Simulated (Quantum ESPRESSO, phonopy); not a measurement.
# Al: zero-point energy against volume, fitted and tested on a withheld row

System: Al, 1 Al in the cell, space group Fm-3m. From the study “Al (Fm-3m): phonons against volume”.

Method: DFT PBEsol, scalar-relativistic, plane waves, GBRV ultrasoft pseudopotentials (Quantum ESPRESSO 7.5). Settings shared by all rows: cutoff 40 Ry. The q-mesh is coarse, and the expansion can converge slowly with it.

The table, with one value held back:

```
volume (Å³/atom)  zero-point energy (meV/atom)
          15.676                         42.37
          15.918                         41.10
          16.161                             ?
          16.646                         37.46
          16.969                         35.90
```

Q: Choose a law, fit it, and give the withheld zero-point energy (volume = 16.161 Å³/atom).

**Law.** The zero-point energy is half the sum of ħω, so with a mean Grüneisen parameter its logarithm is a straight line in u = ln(V/16.161). In symbols, ln E_zp = c0 + c1 u, with zero-point energy in meV/atom.

**Fit.** Least squares on 4 rows: the means are 0.008184 for u and 3.6666 for ln E_zp; the sums about the means are Sxx = 0.00414453 and Sxy = -0.00865106. So c1 = Sxy/Sxx = -2.0873 and c0 = 3.6666 − c1 × 0.008184 = 3.6837.

```
volume (Å³/atom)         u  ln E_zp  computed     fit  computed − fit
          15.676  -0.03047   3.7464     42.37  42.406          -0.036
          15.918  -0.01515   3.7160     41.10  41.072           0.028
          16.646  0.029569   3.6233     37.46  37.412           0.048
          16.969  0.048787   3.5807     35.90  35.941          -0.041
```

The slope gives a mean γ = −c1 = 2.09, weighted by frequency.

**Prediction.** At volume = 16.161 Å³/atom, u = 0, the fit gives ln E_zp = 3.6837, so the law predicts 39.793 meV/atom. The computed value is 39.87 meV/atom, 0.077 above the prediction (0.2 % of it). The row lies between fitted rows, so this is an interpolation.

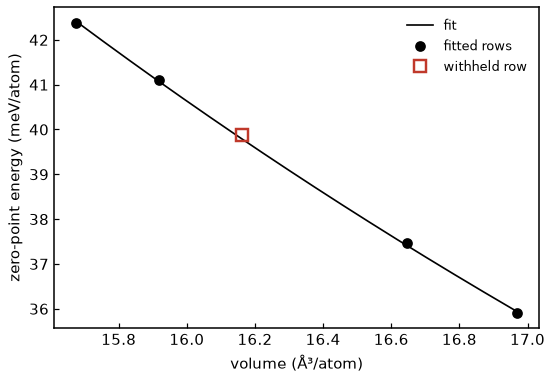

The rows, the fitted law and the withheld row.

Wall times in the study that this comes from, which may hold more runs than are used here (Quantum ESPRESSO's pw.x, PBEsol, Al, cutoff 40 Ry), all on 8 MPI ranks of Arm Neoverse N1, shared host:

| run | atoms | k-mesh | supercell | runs | wall time |
| --- | --- | --- | --- | --- | --- |
| SCF | 1 | 8×8×8 | – | 1 | 1.4 s |
| cell relaxation | 1 | 16×16×16 | – | 1 | 7 s |
| SCF | 1 | 16×16×16 | – | 6 | 2.4 s each |
| SCF | 27 in the unit cell | 5×5×5 | 3×3×3 | 5 | 3.1 to 5.1 min each |

[Logs are printed without paths, hosts, clocks, repeated set-up lines and the standing remarks that a program may print on its own settings, such as how far it seeks lower states.]

[Hosts, paths, dates, database ids (printed as entryN), source tags and the programs' standing remarks are cut or masked in the printed files.]

[A step with changed settings may run another functional than the one named; its input shows which.]
